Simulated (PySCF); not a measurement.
# 1,1,2,2-tetrafluoroethane (C₂H₂F₄): NMR shifts and electronic excitations in gas and solvents

Aim: compute the NMR shifts and electronic excitations of 1,1,2,2-tetrafluoroethane (C₂H₂F₄) (`FC(F)C(F)F`), and see what a dielectric continuum does where one was used.

Programs: PySCF 2.14.0, with density-fitted response routines of our own. Each step states its level of theory. These are calculated values for one molecule, in the gas phase or a continuum, unless marked as measured. Atoms count from 0, in the outputs and in this text.

**What was measured.**

G. Saielli, R. Bini, A. Bagno, Computational 19F NMR. 2. Organic compounds, RSC Adv. 2014, ESI (exp. from Berger-Braun-Kalinowski 1994 and Everett 1995) reports: 19F shift of F0, F2, F4, F5 against CFCl3 (phase not stated) -140.2 ppm.

From NIST CCCBDB Release 22 (SRD 101), experimental dipoles, for the gas: dipole moment 0 D.

The runs below are set against these values where they give the same quantity.

## 1. The molecule as given

8 atoms, charge 0, multiplicity 1; geometry from: GFN2-xTB. The atoms were then displaced at random by about 0.01 Å, so the start is not that level's minimum.

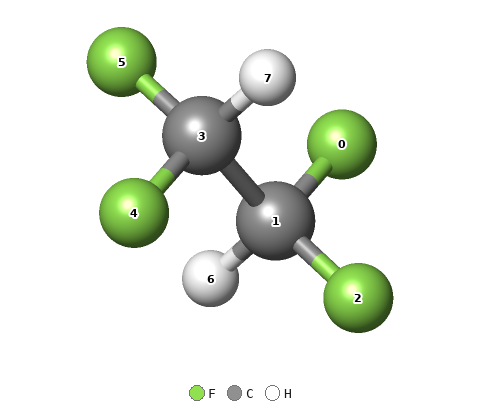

As it starts; fluorine green, carbon grey, hydrogen white, atoms numbered.

## 2. Geometry optimisation at PBE0-D3(BJ)/def2-TZVP

Job settings and geometry (Å):

```
{"job": {"xc": "PBE0", "basis": "def2-TZVP", "d3": "d3bj", "grid": 2, "shake": 0.01, "kind": "geom"}, "charge": 0, "multiplicity": 1}
F     -1.193870     0.161860     1.259060
C     -0.773690    -0.052370     0.005020
F     -1.307790     0.903920    -0.795670
C      0.803440     0.052050    -0.016890
F      1.215230    -0.186120    -1.272050
F      1.286030    -0.902830     0.774300
H     -1.117700    -1.035110    -0.325790
H      1.143480     1.039460     0.319560
```

The run is started by

```console
> OMP_NUM_THREADS=1 python probes_run.py task.json out
```

This one command runs all jobs of the session in turn.

What it wrote:

```text
step   0  E = -476.52477543  max force = 0.033805
step   1  E = -476.52274502  max force = 0.018566
step   2  E = -476.52617614  max force = 0.004882
step   3  E = -476.52660687  max force = 0.002996
step   4  E = -476.52665874  max force = 0.001494
step   5  E = -476.52668203  max force = 0.000501
step   6  E = -476.52670875  max force = 0.001133
step   7  E = -476.52672107  max force = 0.001315
step   8  E = -476.52672893  max force = 0.000739
step   9  E = -476.52672988  max force = 0.000208
optimisation converged
```

Wall time 75 s (1 thread of Intel Xeon 6975P-C, shared host); peak memory 0.85 GiB.

Relaxation path: (the energy doesn't fall at every step)

| step | energy from step 0 (eV) | largest force component (eV/Å) |
| --- | --- | --- |
| 0 | 0.0000 | 1.7383 |
| 1 | 0.0553 | 0.9547 |
| 2 | -0.0381 | 0.2510 |
| 3 | -0.0498 | 0.1541 |
| 4 | -0.0512 | 0.0768 |
| 5 | -0.0519 | 0.0258 |
| 6 | -0.0526 | 0.0583 |
| 7 | -0.0529 | 0.0676 |
| 8 | -0.0532 | 0.0380 |
| 9 | -0.0532 | 0.0107 |

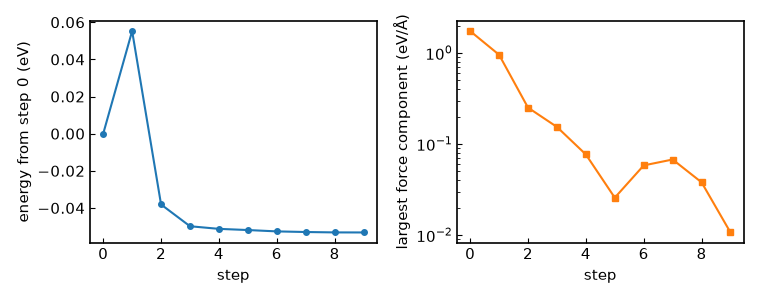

Energy and largest force along the relaxation.

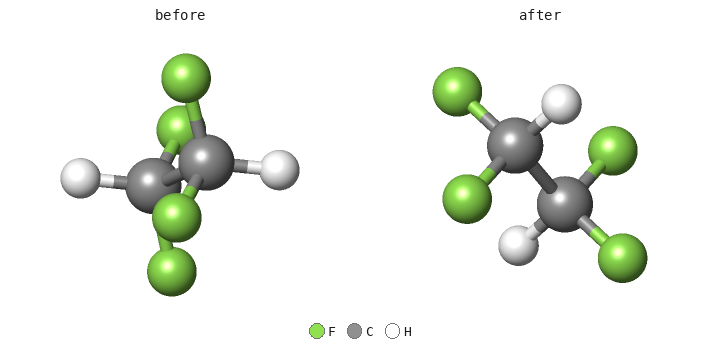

The geometry before (left) and after (right).

Distances of close pairs at the start and the end, largest changes first:

| bond | before (Å) | after (Å) | change (Å) |
| --- | --- | --- | --- |
| C1–C3 | 1.581 | 1.522 | -0.059 |
| C3–F5 | 1.331 | 1.348 | +0.017 |
| C1–F2 | 1.357 | 1.348 | -0.009 |
| F0–C1 | 1.340 | 1.348 | +0.008 |
| C3–F4 | 1.342 | 1.347 | +0.005 |
| C3–H7 | 1.097 | 1.095 | -0.003 |
| C1–H6 | 1.092 | 1.095 | +0.002 |

The next job starts from the end point, and lists it.

| at the end point | value |
| --- | --- |
| point group (found at 0.08 Å tolerance) | C2h |
| rotational constants (GHz, main isotopes) | 5.163, 3.155, 2.073 |
| dipole moment (D) | 0.00 |

## 3. NMR shieldings: PBE0/pcSseg-2

Job settings and geometry (Å):

```
{"job": {"kind": "nmr", "xc": "PBE0", "basis": "pcSseg-2"}, "charge": 0, "multiplicity": 1}
F     -0.542850     1.093243     1.239401
C     -0.371063     0.658029    -0.024427
F      0.372565     1.564875    -0.688645
C      0.384423    -0.663019     0.010888
F      0.557086    -1.097879    -1.252755
F     -0.359615    -1.570238     0.674501
H     -1.345903     0.557196    -0.511954
H      1.358784    -0.562273     0.499392
```

With the program's defaults for keys left out, this is: GIAO PBE0/pcSseg-2 NMR shielding, non-relativistic, gas phase.

What it wrote:

```text
coarse grid: 7760 points
cycle   1  E = -476.3906027082  dE =  8.837e-01  |g| = 9.265e-01  |ddm| = 1.854e+00
cycle   2  E = -476.2196333583  dE =  1.710e-01  |g| = 1.430e+00  |ddm| = 8.956e-01
cycle   3  E = -476.5219560812  dE = -3.023e-01  |g| = 4.155e-02  |ddm| = 5.439e-01
cycle   4  E = -476.5221785723  dE = -2.225e-04  |g| = 1.166e-02  |ddm| = 2.012e-02
cycle   5  E = -476.5221946290  dE = -1.606e-05  |g| = 2.837e-03  |ddm| = 6.225e-03
cycle   6  E = -476.5221963023  dE = -1.673e-06  |g| = 4.294e-04  |ddm| = 2.235e-03
final grid: 79576 points
cycle   7  E = -476.5195083748  dE = -9.681e-05  |g| = 5.842e-03  |ddm| = 2.921e-02
cycle   8  E = -476.5195037602  dE =  4.615e-06  |g| = 8.217e-03  |ddm| = 5.993e-03
cycle   9  E = -476.5195145533  dE = -1.079e-05  |g| = 5.905e-04  |ddm| = 3.240e-03
cycle  10  E = -476.5195146017  dE = -4.836e-08  |g| = 2.309e-04  |ddm| = 4.671e-04
cycle  11  E = -476.5195146105  dE = -8.829e-09  |g| = 2.829e-05  |ddm| = 1.390e-04
cycle  12  E = -476.5195146106  dE = -9.004e-11  |g| = 6.067e-06  |ddm| = 1.804e-05
converged SCF energy = -476.5195146106

GIAO shielding tensors (ppm)
atom      isotropic    diamagn.    paramagn.     s11        s22        s33       span
  0 F      323.708     466.412    -142.704    219.269    347.277    404.579    185.310
  1 C       65.965     239.048    -173.082     47.429     74.445     76.022     28.593
  2 F      323.674     466.376    -142.701    219.170    347.317    404.536    185.366
  3 C       65.962     239.038    -173.076     47.429     74.443     76.016     28.587
  4 F      323.754     466.356    -142.602    219.367    347.207    404.688    185.320
  5 F      323.636     466.404    -142.768    219.081    347.398    404.430    185.349
  6 H       25.878      28.521      -2.643     23.933     25.450     28.252      4.319
  7 H       25.879      28.510      -2.631     23.934     25.450     28.252      4.318
```

Wall time 17 s (1 thread of Intel Xeon 6975P-C, shared host); peak memory 1 GiB.

Shifts follow as δ = σ(reference) − σ, with reference shieldings (ppm) from runs at the same level and on the same kind of geometry: 1H TMS 31.52, 13C TMS 186.0, 19F CFCl3 174.3. The references are single molecules in the gas phase, so shifts against H2O, NH3, PH3, H3PO4 or CFCl3 are not on the usual liquid scales and can be off by tens of ppm. Atoms listed in one row are averaged.

| atoms | environment | σ (ppm) | δ (ppm) | measured |
| --- | --- | --- | --- | --- |
| C1, C3 | sp3 CH bonded to 2 F | 66.0 | 120.1 | – |
| H6, H7 | hydrogen on an sp3 CH bonded to 2 F | 25.88 | 5.64 | – |
| F0, F2, F4, F5 | fluorine of a CF2 group | 323.7 | -149.4 | -140.2 |

Measured data from: G. Saielli, R. Bini, A. Bagno, Computational 19F NMR. 2. Organic compounds, RSC Adv. 2014, ESI (exp. from Berger-Braun-Kalinowski 1994 and Everett 1995), against CFCl3.

The run also stored atomic charges by several schemes (e):

| atoms | Mulliken | IAO | Hirshfeld | ESP fit |
| --- | --- | --- | --- | --- |
| F0, F2, F4, F5 | -0.26 | -0.29 | -0.09 | -0.17 |
| C1, C3 | 0.49 | 0.43 | 0.13 | 0.18 |

ESP fit charges:

| atom | value (e) |
| --- | --- |
| F0 | -0.17 |
| C1 | 0.17 |
| F2 | -0.17 |
| C3 | 0.20 |
| F4 | -0.18 |
| F5 | -0.18 |
| H6 | 0.17 |
| H7 | 0.16 |

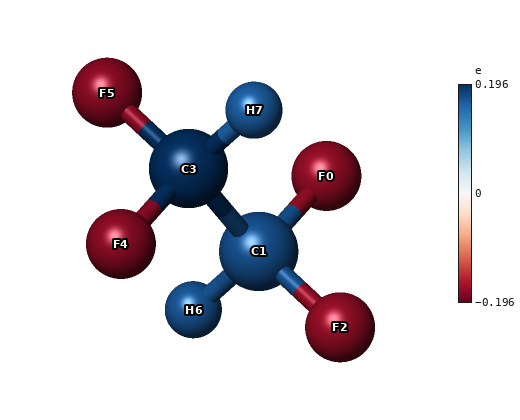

ESP fit charges, as colours on the atoms.

Mayer bond orders: F0–C1 0.99, C1–F2 0.99, C1–C3 0.95, C3–F4 0.99, C3–F5 0.99.

Orbitals, density, ELF and potential are computed afterwards from the orbital file.

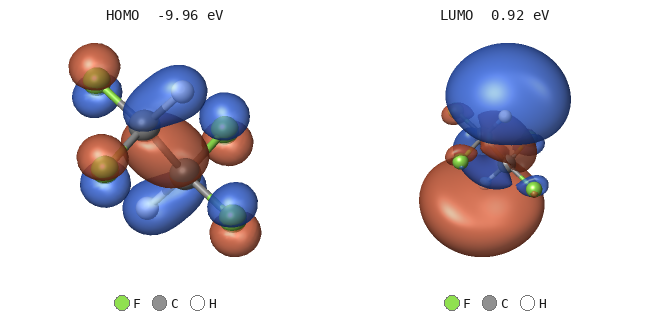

PBE0/pcSseg-2 orbitals near the gap, drawn at the value that encloses 70 % of each; the two colours are the two signs.

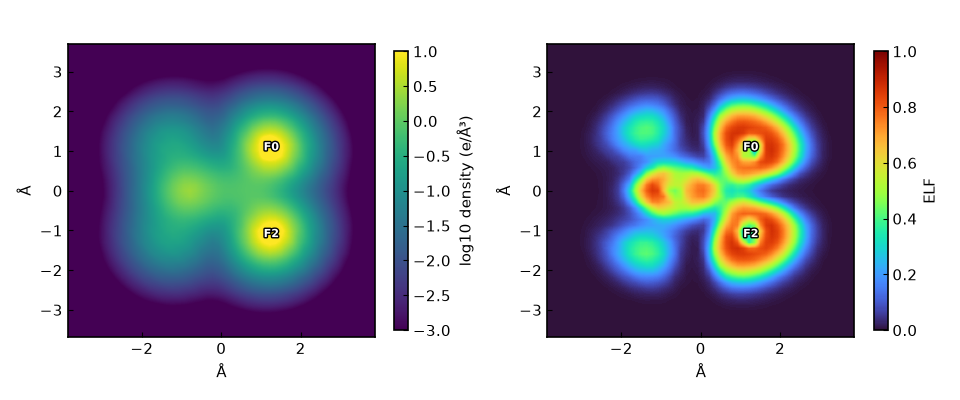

Density (left) and ELF (right) in a plane through or near 2 of the atoms.

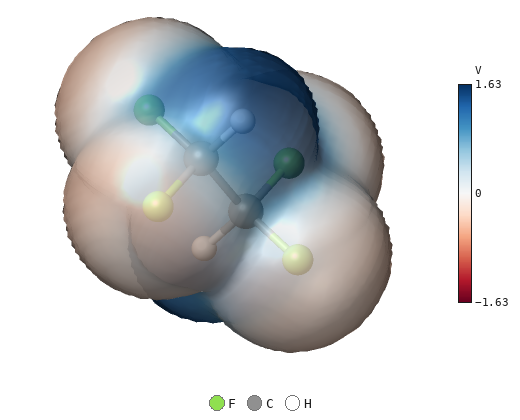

The potential that a unit positive charge feels on the 0.002 e/bohr³ surface, from the 1st to the 99th percentile, from -0.43 V near F2 to 1.63 V near H7.

## 4. Shielding tensors: KT3/pcSseg-2

Settings changed since step 3:

```diff
@@ -1,2 +1,2 @@
-{"job": {"kind": "nmr", "xc": "PBE0", "basis": "pcSseg-2"}, "charge": 0, "multiplicity": 1}
+{"job": {"kind": "nmr", "xc": "KT3", "basis": "pcSseg-2", "pop": false}, "charge": 0, "multiplicity": 1}
 F     -0.542850     1.093243     1.239401
```

With the program's defaults for keys left out, this is: GIAO KT3/pcSseg-2 NMR shielding, non-relativistic, gas phase.

What it wrote:

```text
coarse grid: 7760 points
cycle   1  E = -482.6819685149  dE =  8.860e-01  |g| = 1.185e+00  |ddm| = 1.824e+00
cycle   2  E = -482.0741801693  dE =  6.078e-01  |g| = 2.311e+00  |ddm| = 1.460e+00
cycle   3  E = -482.8801906342  dE = -8.060e-01  |g| = 9.744e-02  |ddm| = 1.046e+00
cycle   4  E = -482.8818281590  dE = -1.638e-03  |g| = 4.634e-02  |ddm| = 1.044e-01
cycle   5  E = -482.8823100172  dE = -4.819e-04  |g| = 7.704e-03  |ddm| = 4.228e-02
cycle   6  E = -482.8823188487  dE = -8.832e-06  |g| = 8.163e-04  |ddm| = 3.695e-03
final grid: 79576 points
cycle   7  E = -482.8772516622  dE = -4.021e-04  |g| = 3.518e-02  |ddm| = 1.054e-01
cycle   8  E = -482.8768765287  dE =  3.751e-04  |g| = 6.105e-02  |ddm| = 3.619e-02
cycle   9  E = -482.8774136545  dE = -5.371e-04  |g| = 3.495e-03  |ddm| = 2.429e-02
cycle  10  E = -482.8774161611  dE = -2.507e-06  |g| = 6.700e-04  |ddm| = 2.705e-03
cycle  11  E = -482.8774162451  dE = -8.393e-08  |g| = 8.635e-05  |ddm| = 5.304e-04
cycle  12  E = -482.8774162453  dE = -2.764e-10  |g| = 7.438e-05  |ddm| = 6.969e-05
cycle  13  E = -482.8774162462  dE = -8.520e-10  |g| = 6.023e-06  |ddm| = 3.632e-05
converged SCF energy = -482.8774162462

GIAO shielding tensors (ppm)
atom      isotropic    diamagn.    paramagn.     s11        s22        s33       span
  0 F      308.835     468.355    -159.520    204.525    337.184    384.796    180.271
  1 C       64.387     240.029    -175.642     43.410     74.653     75.099     31.690
  2 F      308.798     468.311    -159.512    204.426    337.222    384.748    180.322
  3 C       64.385     240.023    -175.638     43.410     74.650     75.094     31.684
  4 F      308.880     468.287    -159.407    204.626    337.113    384.901    180.275
  5 F      308.761     468.348    -159.587    204.335    337.305    384.642    180.308
  6 H       25.876      28.977      -3.101     23.912     25.601     28.114      4.202
  7 H       25.876      28.964      -3.088     23.913     25.601     28.114      4.201
```

Wall time 18 s (1 thread of Intel Xeon 6975P-C, shared host); peak memory 0.94 GiB.

This run: δ C1 118.9, F0 -163.3, H6 5.75 ppm (means over like atoms).

## 5. Nuclear shieldings: wB97X-D/pcSseg-2

Settings changed since step 4:

```diff
@@ -1,2 +1,2 @@
-{"job": {"kind": "nmr", "xc": "KT3", "basis": "pcSseg-2", "pop": false}, "charge": 0, "multiplicity": 1}
+{"job": {"kind": "nmr", "xc": "wB97X-D", "basis": "pcSseg-2", "pop": false}, "charge": 0, "multiplicity": 1}
 F     -0.542850     1.093243     1.239401
```

Level: GIAO wB97X-D/pcSseg-2 NMR shielding, non-relativistic, gas phase.

What it wrote:

```text
coarse grid: 7760 points
cycle   1  E = -476.6701340344  dE =  9.647e-01  |g| = 1.054e+00  |ddm| = 1.840e+00
cycle   2  E = -476.6161373763  dE =  5.400e-02  |g| = 1.291e+00  |ddm| = 9.042e-01
cycle   3  E = -476.8524543551  dE = -2.363e-01  |g| = 5.441e-02  |ddm| = 4.597e-01
cycle   4  E = -476.8528869697  dE = -4.326e-04  |g| = 1.762e-02  |ddm| = 3.543e-02
cycle   5  E = -476.8529452069  dE = -5.824e-05  |g| = 3.177e-03  |ddm| = 1.308e-02
cycle   6  E = -476.8529477639  dE = -2.557e-06  |g| = 5.876e-04  |ddm| = 3.186e-03
final grid: 79576 points
cycle   7  E = -476.8517892363  dE = -2.082e-04  |g| = 1.385e-02  |ddm| = 3.953e-02
cycle   8  E = -476.8517845154  dE =  4.721e-06  |g| = 1.531e-02  |ddm| = 9.735e-03
cycle   9  E = -476.8518137500  dE = -2.923e-05  |g| = 7.133e-04  |ddm| = 4.725e-03
cycle  10  E = -476.8518138433  dE = -9.330e-08  |g| = 3.218e-04  |ddm| = 5.709e-04
cycle  11  E = -476.8518138633  dE = -1.999e-08  |g| = 1.832e-05  |ddm| = 2.578e-04
cycle  12  E = -476.8518138635  dE = -2.087e-10  |g| = 3.631e-06  |ddm| = 4.682e-05
converged SCF energy = -476.8518138635

GIAO shielding tensors (ppm)
atom      isotropic    diamagn.    paramagn.     s11        s22        s33       span
  0 F      327.282     466.110    -138.827    223.834    350.867    407.145    183.312
  1 C       66.163     239.344    -173.181     47.703     74.077     76.709     29.006
  2 F      327.263     466.074    -138.811    223.750    350.904    407.136    183.386
  3 C       66.160     239.332    -173.172     47.703     74.075     76.703     29.001
  4 F      327.327     466.059    -138.732    223.930    350.797    407.254    183.324
  5 F      327.227     466.103    -138.876    223.663    350.985    407.031    183.368
  6 H       26.001      28.414      -2.413     24.094     25.526     28.384      4.290
  7 H       26.001      28.403      -2.402     24.094     25.526     28.383      4.289
```

It took 18 s on 1 thread of Intel Xeon 6975P-C, shared host; peak memory 1.1 GiB.

Key values: δ C1 120.1, F0 -142.3, H6 5.63 ppm (means over like atoms).

## 6. Shielding tensors: B97-2/pcSseg-2

Settings changed since step 5:

```diff
@@ -1,2 +1,2 @@
-{"job": {"kind": "nmr", "xc": "wB97X-D", "basis": "pcSseg-2", "pop": false}, "charge": 0, "multiplicity": 1}
+{"job": {"kind": "nmr", "xc": "B97-2", "basis": "pcSseg-2", "pop": false}, "charge": 0, "multiplicity": 1}
 F     -0.542850     1.093243     1.239401
```

Method: GIAO B97-2/pcSseg-2 NMR shielding, non-relativistic, gas phase.

What it wrote:

```text
coarse grid: 7760 points
cycle   1  E = -476.7010431626  dE =  8.791e-01  |g| = 9.902e-01  |ddm| = 1.853e+00
cycle   2  E = -476.4829052522  dE =  2.181e-01  |g| = 1.572e+00  |ddm| = 9.554e-01
cycle   3  E = -476.8479446896  dE = -3.650e-01  |g| = 3.980e-02  |ddm| = 5.964e-01
cycle   4  E = -476.8481801496  dE = -2.355e-04  |g| = 9.465e-03  |ddm| = 2.251e-02
cycle   5  E = -476.8481924530  dE = -1.230e-05  |g| = 8.423e-04  |ddm| = 4.699e-03
cycle   6  E = -476.8481925459  dE = -9.285e-08  |g| = 3.307e-04  |ddm| = 7.073e-04
final grid: 79576 points
cycle   7  E = -476.8379387225  dE = -1.023e-04  |g| = 1.018e-02  |ddm| = 3.826e-02
cycle   8  E = -476.8379274041  dE =  1.132e-05  |g| = 1.345e-02  |ddm| = 8.003e-03
cycle   9  E = -476.8379513169  dE = -2.391e-05  |g| = 1.111e-03  |ddm| = 4.799e-03
cycle  10  E = -476.8379515517  dE = -2.348e-07  |g| = 2.062e-04  |ddm| = 7.379e-04
cycle  11  E = -476.8379515597  dE = -8.025e-09  |g| = 2.284e-05  |ddm| = 1.293e-04
cycle  12  E = -476.8379515598  dE = -3.376e-11  |g| = 1.417e-05  |ddm| = 1.422e-05
converged SCF energy = -476.8379515598

GIAO shielding tensors (ppm)
atom      isotropic    diamagn.    paramagn.     s11        s22        s33       span
  0 F      324.518     467.061    -142.544    221.546    349.252    402.755    181.210
  1 C       66.536     239.515    -172.979     47.814     74.840     76.955     29.140
  2 F      324.485     467.023    -142.538    221.450    349.292    402.712    181.261
  3 C       66.534     239.505    -172.971     47.814     74.838     76.949     29.135
  4 F      324.562     467.003    -142.441    221.642    349.184    402.860    181.218
  5 F      324.448     467.053    -142.605    221.363    349.371    402.609    181.246
  6 H       25.979      28.645      -2.666     24.064     25.549     28.324      4.260
  7 H       25.979      28.632      -2.653     24.064     25.549     28.323      4.259
```

Wall time 13 s (1 thread of Intel Xeon 6975P-C, shared host); peak memory 1 GiB.

Key values: δ C1 118.8, F0 -148.5, H6 5.66 ppm (means over like atoms).

## 7. Shielding tensors: WP04/pcSseg-2 in chloroform

Settings changed since step 6:

```diff
@@ -1,2 +1,2 @@
-{"job": {"kind": "nmr", "xc": "B97-2", "basis": "pcSseg-2", "pop": false}, "charge": 0, "multiplicity": 1}
+{"job": {"kind": "nmr", "xc": "WP04", "basis": "pcSseg-2", "pop": false, "solvent": "chloroform"}, "charge": 0, "multiplicity": 1}
 F     -0.542850     1.093243     1.239401
```

With the program's defaults for keys left out, this is: GIAO WP04/pcSseg-2 NMR shielding, non-relativistic, IEF-PCM chloroform.

What it wrote:

```text
coarse grid: 7760 points
cycle   1  E = -485.2676989401  dE =  8.968e-01  |g| = 1.442e+00  |ddm| = 1.826e+00
cycle   2  E = -484.7109510609  dE =  5.567e-01  |g| = 2.414e+00  |ddm| = 1.324e+00
cycle   3  E = -485.5426013791  dE = -8.317e-01  |g| = 1.160e-01  |ddm| = 9.188e-01
cycle   4  E = -485.5450659960  dE = -2.465e-03  |g| = 4.269e-02  |ddm| = 9.519e-02
cycle   5  E = -485.5454595798  dE = -3.936e-04  |g| = 6.253e-03  |ddm| = 3.031e-02
cycle   6  E = -485.5454645074  dE = -4.928e-06  |g| = 6.854e-04  |ddm| = 2.143e-03
final grid: 79576 points
cycle   7  E = -485.5362409185  dE = -1.410e-04  |g| = 8.370e-03  |ddm| = 3.753e-02
cycle   8  E = -485.5362247204  dE =  1.620e-05  |g| = 1.345e-02  |ddm| = 8.304e-03
cycle   9  E = -485.5362521054  dE = -2.738e-05  |g| = 5.416e-04  |ddm| = 4.904e-03
cycle  10  E = -485.5362521421  dE = -3.673e-08  |g| = 2.352e-04  |ddm| = 4.425e-04
cycle  11  E = -485.5362521528  dE = -1.067e-08  |g| = 4.704e-05  |ddm| = 1.683e-04
cycle  12  E = -485.5362521531  dE = -3.193e-10  |g| = 8.105e-06  |ddm| = 2.568e-05
converged SCF energy = -485.5362521531

GIAO shielding tensors (ppm)
atom      isotropic    diamagn.    paramagn.     s11        s22        s33       span
  0 F      323.735     470.475    -146.740    217.256    358.272    395.678    178.422
  1 C       51.283     239.401    -188.119     32.827     57.642     63.378     30.551
  2 F      323.692     470.442    -146.750    217.156    358.302    395.617    178.460
  3 C       51.280     239.392    -188.112     32.827     57.640     63.374     30.546
  4 F      323.777     470.419    -146.642    217.345    358.206    395.779    178.434
  5 F      323.658     470.474    -146.816    217.075    358.378    395.521    178.446
  6 H       25.839      28.026      -2.187     24.155     25.267     28.095      3.940
  7 H       25.839      28.013      -2.174     24.156     25.267     28.094      3.938
```

Run time: 14 s. Hardware: 1 thread of Intel Xeon 6975P-C, shared host; peak memory 1.1 GiB.

This run: δ C1 123.8, F0 -144.8, H6 6.03 ppm (means over like atoms).

## 8. Shielding tensors: wB97X-D/pcSseg-2 in chloroform

Settings changed since step 7:

```diff
@@ -1,2 +1,2 @@
-{"job": {"kind": "nmr", "xc": "WP04", "basis": "pcSseg-2", "pop": false, "solvent": "chloroform"}, "charge": 0, "multiplicity": 1}
+{"job": {"kind": "nmr", "xc": "wB97X-D", "basis": "pcSseg-2", "pop": false, "solvent": "chloroform"}, "charge": 0, "multiplicity": 1}
 F     -0.542850     1.093243     1.239401
```

Method: GIAO wB97X-D/pcSseg-2 NMR shielding, non-relativistic, IEF-PCM chloroform.

What it wrote:

```text
coarse grid: 7760 points
cycle   1  E = -476.6793971767  dE =  9.555e-01  |g| = 1.042e+00  |ddm| = 1.839e+00
cycle   2  E = -476.6353211842  dE =  4.408e-02  |g| = 1.253e+00  |ddm| = 8.558e-01
cycle   3  E = -476.8573132813  dE = -2.220e-01  |g| = 5.529e-02  |ddm| = 4.340e-01
cycle   4  E = -476.8577651385  dE = -4.519e-04  |g| = 1.770e-02  |ddm| = 3.792e-02
cycle   5  E = -476.8578263533  dE = -6.121e-05  |g| = 3.101e-03  |ddm| = 1.436e-02
cycle   6  E = -476.8578289522  dE = -2.599e-06  |g| = 5.509e-04  |ddm| = 3.549e-03
final grid: 79576 points
cycle   7  E = -476.8565775693  dE = -2.085e-04  |g| = 1.387e-02  |ddm| = 4.003e-02
cycle   8  E = -476.8565733619  dE =  4.207e-06  |g| = 1.529e-02  |ddm| = 9.894e-03
cycle   9  E = -476.8566024732  dE = -2.911e-05  |g| = 6.627e-04  |ddm| = 4.609e-03
cycle  10  E = -476.8566025595  dE = -8.629e-08  |g| = 3.143e-04  |ddm| = 6.202e-04
cycle  11  E = -476.8566025798  dE = -2.030e-08  |g| = 2.429e-05  |ddm| = 2.681e-04
cycle  12  E = -476.8566025802  dE = -3.766e-10  |g| = 3.838e-06  |ddm| = 6.510e-05
converged SCF energy = -476.8566025802

GIAO shielding tensors (ppm)
atom      isotropic    diamagn.    paramagn.     s11        s22        s33       span
  0 F      330.830     466.583    -135.753    227.001    353.387    412.102    185.101
  1 C       66.017     239.339    -173.322     48.558     72.892     76.600     28.042
  2 F      330.803     466.549    -135.746    226.909    353.418    412.080    185.171
  3 C       66.014     239.326    -173.312     48.558     72.890     76.594     28.037
  4 F      330.871     466.532    -135.661    227.089    353.316    412.209    185.121
  5 F      330.770     466.576    -135.807    226.830    353.500    411.978    185.148
  6 H       25.733      27.940      -2.208     23.841     25.147     28.210      4.369
  7 H       25.733      27.930      -2.197     23.842     25.148     28.209      4.367
```

It took 18 s on 1 thread of Intel Xeon 6975P-C, shared host; peak memory 1.1 GiB.

This run: δ C1 121.1, F0 -143.6, H6 5.88 ppm (means over like atoms).

[end of part 1 of 2]
